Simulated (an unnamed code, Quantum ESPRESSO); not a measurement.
# AlN (P6_3mc): third-order response

Aim: Raman and infrared lines of AlN (P6_3mc).

Main program and level: Quantum ESPRESSO 8.0 development, patched; DFT LDA, scalar-relativistic, plane waves, PseudoDojo norm-conserving pseudopotentials.

The experiments to compare with:

“Electronic structure and chemical bonding anisotropy investigation of wurtzite AlN” (2011, arxiv:1112.6088) quotes from earlier work for AlN, wurtzite (literature value): lattice constant a (a lattice parameter, reported experimental value) 3.111 Å [Literature experimental value cited in the paper's theory part].

“Structural, Surface and Optical Studies of m- and c-Face AlN Crystals Grown by Physical Vapor Transport Method” (2023, pmc:10004678) reports for AlN, wurtzite, by micro-Raman, 532 nm excitation (m-face PVT-grown bulk crystal, 300 K): Raman mode (E2(low)) about 247.6 cm⁻¹; Raman mode (A1(TO)) about 610.4 cm⁻¹ [m-face sample; 325 nm excitation gives 609.2 cm-1]; Raman mode (E2(high)) about 656.1 cm⁻¹ [stress-sensitive mode; residual stress in the crystal is evaluated from it]; Raman mode (E1(TO)) about 669.1 cm⁻¹.

The database entry behind the starting cell differs from later determinations by our own check (inner coordinate u about 0.002 short), so it need not match the best structure at ambient conditions.

### Step 1. The starting structure

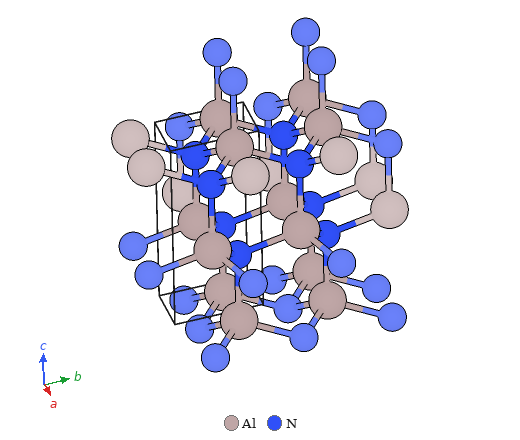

The starting structure, seen slightly off an axis (aluminium light grey, nitrogen blue). 2×2×1 cells are drawn. Some periodic images of atoms are drawn too.

Structure file:

```cif
data_structure
_symmetry_space_group_name_H-M 'P6_3mc'
_symmetry_Int_Tables_number 186
_cell_length_a 3.1130
_cell_length_b 3.1130
_cell_length_c 4.9810
_cell_angle_alpha 90.000
_cell_angle_beta 90.000
_cell_angle_gamma 120.000
_cell_volume 41.80
loop_
_atom_site_label
_atom_site_type_symbol
_atom_site_symmetry_multiplicity
_atom_site_Wyckoff_symbol
_atom_site_fract_x
_atom_site_fract_y
_atom_site_fract_z
_atom_site_occupancy
Al1 Al 2 b 0.33333 0.66667 0.00000 1
N1 N 2 b 0.33333 0.66667 0.38000 1
```

### Step 2. A first look

Before anything dear is run, a loose run with smearing shows whether this is a metal and how far the cell is from rest.

Contents of probe.in:

```
&control
   calculation = 'scf'
   prefix = 'x'
   outdir = './tmp'
   pseudo_dir = './pseudo'
   tprnfor = .true.
   tstress = .true.
   verbosity = 'high'
/
&system
   ibrav = 4
   celldm(1) = 5.88271743
   celldm(3) = 1.60006425
   nat = 4
   ntyp = 2
   ecutwfc = 84.0
   occupations = 'smearing'
   smearing = 'gaussian'
   degauss = 0.01
/
&electrons
   conv_thr = 1.0d-07
   mixing_beta = 0.7
   electron_maxstep = 100
/
ATOMIC_SPECIES
 Al     26.9815  Al.upf
 N      14.0070  N.upf
ATOMIC_POSITIONS crystal
 Al     0.333333330   0.666666670   0.000000000
 Al     0.666666670   0.333333330   0.500000000
 N      0.333333330   0.666666670   0.380000000
 N      0.666666670   0.333333330   0.880000000
K_POINTS automatic
 6 6 4 0 0 0
```

Command:

```console
$ OMP_NUM_THREADS=1 mpirun -n 8 pw.x -nk 8 -in probe.in > probe.out
```

The log of the run:

```text
[banners, grids, parts of the stress and lines that vanish by symmetry left out]
Program PWSCF v.8.0dev
     bravais-lattice index     =            4
     lattice parameter (alat)  =       5.8827  a.u.
[...]
kinetic-energy cutoff     =      84.0000  Ry
     charge density cutoff     =     336.0000  Ry
     scf convergence threshold =      1.0E-07
[...]
Exchange-correlation= SLA-PW-NOGX-NOGC
                           (   1   4   0   0   0   0   0)
[...]
12 Sym. Ops. (no inversion) found ( 6 have fractional translation)
[...]
(     0          1          0      )
                  (     0          0          1      )
[...]
(  0.0000000  1.0000000  0.0000000 )
                  (  0.0000000  0.0000000  1.0000000 )
[...]
(     0         -1          0      )       (  0.0000000 )
[...]
(     0          0          1      )
[...]
( -0.8660254 -0.5000000  0.0000000 )
                  (  0.0000000  0.0000000  1.0000000 )
[...]
number of k points=    21  Gaussian smearing, width (Ry)=  0.0100
[...]
End of self-consistent calculation
[...]
the Fermi energy is     8.3861 ev
!    total energy              =     -51.37324490 Ry
[...]
convergence has been achieved in   9 iterations
[...]
atom    1 type  1   force =     0.00000000    0.00000000   -0.00448504
     atom    2 type  1   force =     0.00000000    0.00000000   -0.00448504
     atom    3 type  2   force =    -0.00000000    0.00000000    0.00448504
     atom    4 type  2   force =     0.00000000   -0.00000000    0.00448504
[...]
Total force =     0.008970     Total SCF correction =     0.000010
[...]
total   stress  (Ry/bohr**3)                   (kbar)     P=      -58.78
[...]
XML data file, charge density, pseudopotentials, collected wavefunctions

   JOB DONE.
```

The job ended after 4.7 s (8 MPI ranks of Intel Xeon at 2.70GHz, shared host).

This step gave:

```yaml
volume_per_atom: 10.45 Å³
pressure: -5.879 GPa
gap_on_the_k_mesh: 4.256 eV
```

A gap of 4.3 eV opens on this mesh, so the crystal is taken as an insulator; the start stands at -5.9 GPa.

### Step 3. Relaxation

Frequencies change by per cents with a per cent of volume, so the structure is first brought to rest at this level of theory.

Contents of relax.in:

```
&control
   calculation = 'vc-relax'
   prefix = 'x'
   outdir = './tmp'
   pseudo_dir = './pseudo'
   tprnfor = .true.
   tstress = .true.
   forc_conv_thr = 2.0d-05
   etot_conv_thr = 1.0d-07
   nstep = 40
/
&system
   ibrav = 4
   celldm(1) = 5.88271743
   celldm(3) = 1.60006425
   nat = 4
   ntyp = 2
   ecutwfc = 84.0
   occupations = 'fixed'
   nbnd = 10
/
&electrons
   conv_thr = 1.0d-11
   mixing_beta = 0.7
   electron_maxstep = 100
/
&ions
/
&cell
   press_conv_thr = 0.2
/
ATOMIC_SPECIES
 Al     26.9815  Al.upf
 N      14.0070  N.upf
ATOMIC_POSITIONS crystal
 Al     0.333333330   0.666666670   0.000000000
 Al     0.666666670   0.333333330   0.500000000
 N      0.333333330   0.666666670   0.380000000
 N      0.666666670   0.333333330   0.880000000
K_POINTS automatic
 9 9 6 0 0 0
```

Command:

```console
$ OMP_NUM_THREADS=1 mpirun -n 8 pw.x -nk 8 -in relax.in > relax.out
```

The log of the run:

```text
[banners, grids, parts of the stress and lines that vanish by symmetry left out]
[banner, memory and clock lines left out]
Program PWSCF v.8.0dev

[...]
kinetic-energy cutoff     =      84.0000  Ry
     charge density cutoff     =     336.0000  Ry
     scf convergence threshold =      1.0E-11
[...]
energy convergence thresh.=      1.0E-07
     force convergence thresh. =      2.0E-05
     press convergence thresh. =      2.0E-01
     Exchange-correlation= SLA-PW-NOGX-NOGC
                           (   1   4   0   0   0   0   0)
[...]
12 Sym. Ops. (no inversion) found ( 6 have fractional translation)
[...]
number of k points=    48
[...]
End of self-consistent calculation
[...]
highest occupied, lowest unoccupied level (ev):     6.7930   11.0487
!    total energy              =     -51.37334625 Ry
[...]
convergence has been achieved in  16 iterations
[...]
atom    1 type  1   force =     0.00000000   -0.00000000   -0.00444151
     atom    2 type  1   force =     0.00000000    0.00000000   -0.00444151
     atom    3 type  2   force =     0.00000000    0.00000000    0.00444151
     atom    4 type  2   force =     0.00000000    0.00000000    0.00444151
     Total force =     0.008883     Total SCF correction =     0.000000
[...]
total   stress  (Ry/bohr**3)                   (kbar)     P=      -58.47
[...]
number of bfgs steps    =   0
[...]
CELL_PARAMETERS (alat=  5.88271743)
[...]
ATOMIC_POSITIONS (crystal)
Al               0.3333333300        0.6666666700       -0.0004718621
Al               0.6666666700        0.3333333300        0.4995281379
N                0.3333333300        0.6666666700        0.3804718621
N                0.6666666700        0.3333333300        0.8804718621
[...]
New effective cutoffs (rho, wfc):  342.40   85.86
[...]
End of self-consistent calculation
[...]
highest occupied, lowest unoccupied level (ev):     7.1157   11.6336
!    total energy              =     -51.37508592 Ry
[...]
convergence has been achieved in  10 iterations
[...]
atom    1 type  1   force =     0.00000000    0.00000000   -0.00128840
     atom    2 type  1   force =     0.00000000    0.00000000   -0.00128840
     atom    3 type  2   force =    -0.00000000    0.00000000    0.00128840
     atom    4 type  2   force =    -0.00000000   -0.00000000    0.00128840
     Total force =     0.002577     Total SCF correction =     0.000000
[...]
total   stress  (Ry/bohr**3)                   (kbar)     P=        1.33
[...]
number of bfgs steps    =   1
[...]
CELL_PARAMETERS (alat=  5.88271743)
[...]
ATOMIC_POSITIONS (crystal)
[...]
New effective cutoffs (rho, wfc):  342.22   85.79
[...]
End of self-consistent calculation
[...]
highest occupied, lowest unoccupied level (ev):     7.1162   11.6232
!    total energy              =     -51.37509511 Ry
[...]
convergence has been achieved in   6 iterations
[...]
atom    1 type  1   force =     0.00000000   -0.00000000   -0.00090875
     atom    2 type  1   force =     0.00000000   -0.00000000   -0.00090875
     atom    3 type  2   force =    -0.00000000   -0.00000000    0.00090875
     atom    4 type  2   force =     0.00000000    0.00000000    0.00090875
     Total force =     0.001818     Total SCF correction =     0.000000
[...]
total   stress  (Ry/bohr**3)                   (kbar)     P=        0.01
[...]
number of bfgs steps    =   2
[...]
CELL_PARAMETERS (alat=  5.88271743)
[...]
ATOMIC_POSITIONS (crystal)
[...]
New effective cutoffs (rho, wfc):  342.15   85.74
[...]
End of self-consistent calculation
[...]
highest occupied, lowest unoccupied level (ev):     7.1246   11.6229
!    total energy              =     -51.37510259 Ry
[...]
convergence has been achieved in   6 iterations
[...]
atom    1 type  1   force =    -0.00000000    0.00000000   -0.00043876
     atom    2 type  1   force =    -0.00000000   -0.00000000   -0.00043876
[...]
Total force =     0.000878     Total SCF correction =     0.000001
[...]
total   stress  (Ry/bohr**3)                   (kbar)     P=       -0.30
[...]
number of bfgs steps    =   3
[...]
CELL_PARAMETERS (alat=  5.88271743)
[...]
ATOMIC_POSITIONS (crystal)
[...]
New effective cutoffs (rho, wfc):  342.40   85.69
[...]
End of self-consistent calculation
[...]
highest occupied, lowest unoccupied level (ev):     7.1359   11.6273
!    total energy              =     -51.37510526 Ry
[...]
convergence has been achieved in   6 iterations
[...]
Total force =     0.000002     Total SCF correction =     0.000001
[...]
total   stress  (Ry/bohr**3)                   (kbar)     P=       -0.12
[...]
number of bfgs steps    =   4
[...]
CELL_PARAMETERS (alat=  5.88271743)
[...]
ATOMIC_POSITIONS (crystal)
[...]
New effective cutoffs (rho, wfc):  342.42   85.69
[...]
End of self-consistent calculation
[...]
highest occupied, lowest unoccupied level (ev):     7.1366   11.6283
!    total energy              =     -51.37510527 Ry
[...]
convergence has been achieved in   5 iterations
[...]
atom    1 type  1   force =     0.00000000    0.00000000    0.00000181
     atom    2 type  1   force =    -0.00000000    0.00000000    0.00000181
     atom    3 type  2   force =    -0.00000000    0.00000000   -0.00000181
     atom    4 type  2   force =    -0.00000000   -0.00000000   -0.00000181
     Total force =     0.000004     Total SCF correction =     0.000000
[...]
total   stress  (Ry/bohr**3)                   (kbar)     P=       -0.02
[...]
bfgs converged in   6 scf cycles and   5 bfgs steps
[...]
End of BFGS Geometry Optimization
     Final enthalpy           =     -51.3751052677 Ry
     File ./tmp/x.bfgs deleted, as requested
[...]
CELL_PARAMETERS (alat=  5.88271743)
[...]
ATOMIC_POSITIONS (crystal)
[...]
N                0.3333333300        0.6666666700        0.3809772050
N                0.6666666700        0.3333333300        0.8809772050
[...]
Final scf calculation at the relaxed structure.
[...]
kinetic-energy cutoff     =      84.0000  Ry
     charge density cutoff     =     336.0000  Ry
     scf convergence threshold =      1.0E-13
[...]
press convergence thresh. =      2.0E-01
     Exchange-correlation= SLA-PW-NOGX-NOGC
                           (   1   4   0   0   0   0   0)
[...]
12 Sym. Ops. (no inversion) found ( 6 have fractional translation)
[...]
number of k points=    48
[...]
End of self-consistent calculation
[...]
highest occupied, lowest unoccupied level (ev):     7.1366   11.6283
!    total energy              =     -51.37509766 Ry
[...]
convergence has been achieved in  20 iterations
[...]
atom    1 type  1   force =     0.00000000    0.00000000    0.00000183
     atom    2 type  1   force =     0.00000000    0.00000000    0.00000183
     atom    3 type  2   force =     0.00000000   -0.00000000   -0.00000183
     atom    4 type  2   force =    -0.00000000   -0.00000000   -0.00000183
     Total force =     0.000004     Total SCF correction =     0.000000
[...]
total   stress  (Ry/bohr**3)                   (kbar)     P=       -0.08
[...]
XML data file, charge density, pseudopotentials, collected wavefunctions
```

Elapsed: 46 s, on 8 MPI ranks.

Relaxation path:

```csv
step,energy less that of the first step (eV),largest force (eV/Å),pressure (GPa),volume (Å³)
1,0.0000,0.1142,-5.85,41.80
2,-0.0237,0.0331,0.13,40.57
3,-0.0238,0.0234,0.00,40.59
4,-0.0239,0.0113,-0.03,40.60
5,-0.0239,0.0000,-0.01,40.59
6,-0.0239,0.0000,0.00,40.59
7,-0.0238,0.0000,-0.01,40.59
```

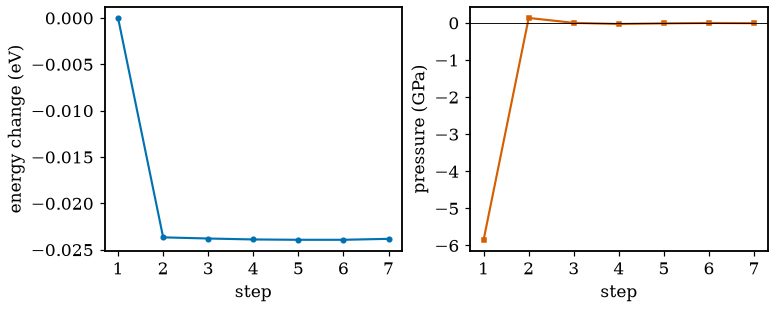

Energy and pressure along the relaxation.

```
conventional cell, symmetrised  before  after  change
                         a (Å)   3.113  3.082  -1.0 %
                         b (Å)   3.113  3.082  -1.0 %
                         c (Å)   4.981  4.933  -1.0 %
              volume (Å³/atom)   10.45  10.15  -2.9 %
```

Final coordinates:

```cif
data_structure
_symmetry_space_group_name_H-M 'P 1'
_symmetry_Int_Tables_number 1
_cell_length_a 3.0821
_cell_length_b 3.0821
_cell_length_c 4.9335
_cell_angle_alpha 90.000
_cell_angle_beta 90.000
_cell_angle_gamma 120.000
_cell_volume 40.59
loop_
_atom_site_label
_atom_site_type_symbol
_atom_site_fract_x
_atom_site_fract_y
_atom_site_fract_z
_atom_site_occupancy
Al1 Al 0.33333 0.66667 0.99902 1
Al2 Al 0.66667 0.33333 0.49902 1
N3 N 0.33333 0.66667 0.38098 1
N4 N 0.66667 0.33333 0.88098 1
```

The last row of the table of steps is pw.x's closing run on a basis chosen anew for the final cell, so its energy can jump.

Read from the output:

```yaml
volume_per_atom: 10.15 Å³
pressure: -0.008 GPa
gap_on_the_k_mesh: 4.492 eV
```

The volume changes by -2.9 % from the cell with which this run began.

### Step 4. Self-consistent run for the response

The response is built on this ground state, so it is converged far tighter than an energy would need. With a gap, occupations are fixed, which also allows the response to an electric field.

Contents of scf.in:

```
&control
   calculation = 'scf'
   prefix = 'x'
   outdir = './tmp'
   pseudo_dir = './pseudo'
   tprnfor = .true.
   tstress = .true.
/
&system
   ibrav = 4
   celldm(1) = 5.82439501
   celldm(3) = 1.60066386
   nat = 4
   ntyp = 2
   ecutwfc = 84.0
   occupations = 'fixed'
   nbnd = 10
/
&electrons
   conv_thr = 1.0d-12
   mixing_beta = 0.7
   electron_maxstep = 100
/
ATOMIC_SPECIES
 Al     26.9815  Al.upf
 N      14.0070  N.upf
ATOMIC_POSITIONS crystal
 Al     0.333333333   0.666666667  -0.000977205
 Al     0.666666667   0.333333333   0.499022795
 N      0.333333333   0.666666667   0.380977205
 N      0.666666667   0.333333333   0.880977205
K_POINTS automatic
 9 9 6 0 0 0
```

Command:

```console
$ OMP_NUM_THREADS=1 mpirun -n 8 pw.x -nk 8 -in scf.in > scf.out
```

The log of the run:

```text
[banners, grids, parts of the stress and lines that vanish by symmetry left out]
[banner, memory and clock lines left out]
Program PWSCF v.8.0dev

[...]
kinetic-energy cutoff     =      84.0000  Ry
     charge density cutoff     =     336.0000  Ry
     scf convergence threshold =      1.0E-12
[...]
Exchange-correlation= SLA-PW-NOGX-NOGC
                           (   1   4   0   0   0   0   0)
[...]
12 Sym. Ops. (no inversion) found ( 6 have fractional translation)
[...]
number of k points=    48
[...]
End of self-consistent calculation
[...]
highest occupied, lowest unoccupied level (ev):     7.1366   11.6283
!    total energy              =     -51.37509767 Ry
[...]
convergence has been achieved in  17 iterations
[...]
atom    1 type  1   force =     0.00000000   -0.00000000    0.00000184
     atom    2 type  1   force =    -0.00000000    0.00000000    0.00000184
     atom    3 type  2   force =     0.00000000    0.00000000   -0.00000184
     atom    4 type  2   force =     0.00000000   -0.00000000   -0.00000184
     Total force =     0.000004     Total SCF correction =     0.000000
[...]
total   stress  (Ry/bohr**3)                   (kbar)     P=       -0.08
[...]
XML data file, charge density, pseudopotentials, collected wavefunctions
```

It took 14 s on 8 MPI ranks.

This step gave:

| Property | Result |
| --- | --- |
| pressure | -0.008333 GPa |

The cell stands at -0.0083 GPa, close enough for phonons.

(Part 1 of 3 ends here.)

[Host names and launcher messages were left out of these logs when they were recorded.]

[Logs are printed without paths, hosts, clocks, repeated set-up lines and the standing remarks that a program may print on its own settings, such as how far it seeks lower states.]

[Hosts, paths, dates, database ids (printed as entryN), source tags and the programs' standing remarks are cut or masked in the printed files.]
